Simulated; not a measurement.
# Spectral function of bilayer LaI₂

Two sheets of LaI₂, cut from the crystal (space group I4/mmm), with relaxed atoms (a = 3.864 Å in the plane). On the left, the states along lines of the zone; on the right, cuts at fixed wave vector, each scaled to its own maximum. Computed with PBEsol+U (a plane-wave cutoff of 420 eV and 8 × 8 × 1 k-points). Zero is the Fermi level.

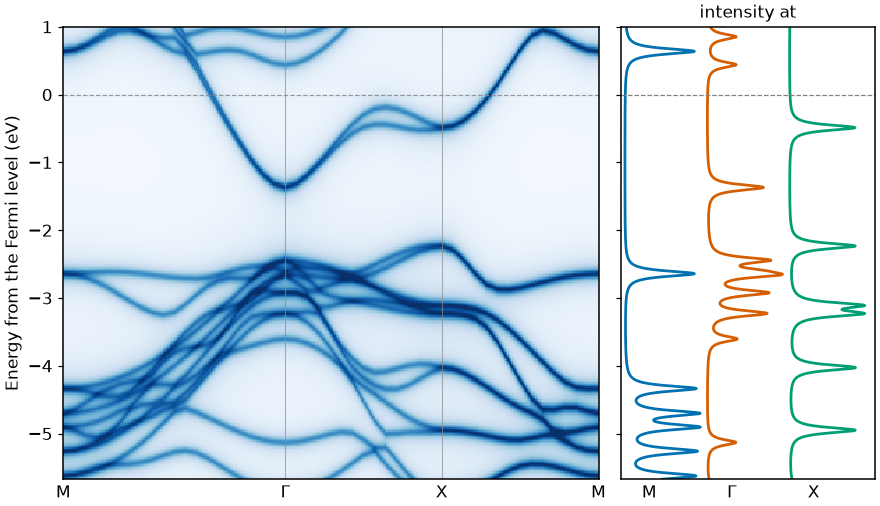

**At which energies does the curve at M peak, counting down from zero?** At −2.64 and −4.34 eV (and deeper ones).

**Is this a metal or does it have a gap?** Bands cross the Fermi level on this path, so the sheet is a metal in this calculation.

For this picture levels are drawn 100 meV wide (full width at half height), and joined by number between the computed points, so a crossing can look like a narrow gap; dark means much weight. Intensities here are pure spectral weight; light polarisation and matrix elements would change them. Photoemission itself sees only the part below zero. Whether LaI₂ takes this crystal structure at room conditions isn't tested here. The run has no spin–orbit coupling, which matters for I.

Run time: 15 s on 4 threads of AMD EPYC 9R14 (Zen 4), shared host (SCF, states at listed k-points, fields at the nuclei and DOS, PBEsol+U, LaI2, 6 atoms, k-mesh 8×8×1, cutoff 420 eV).
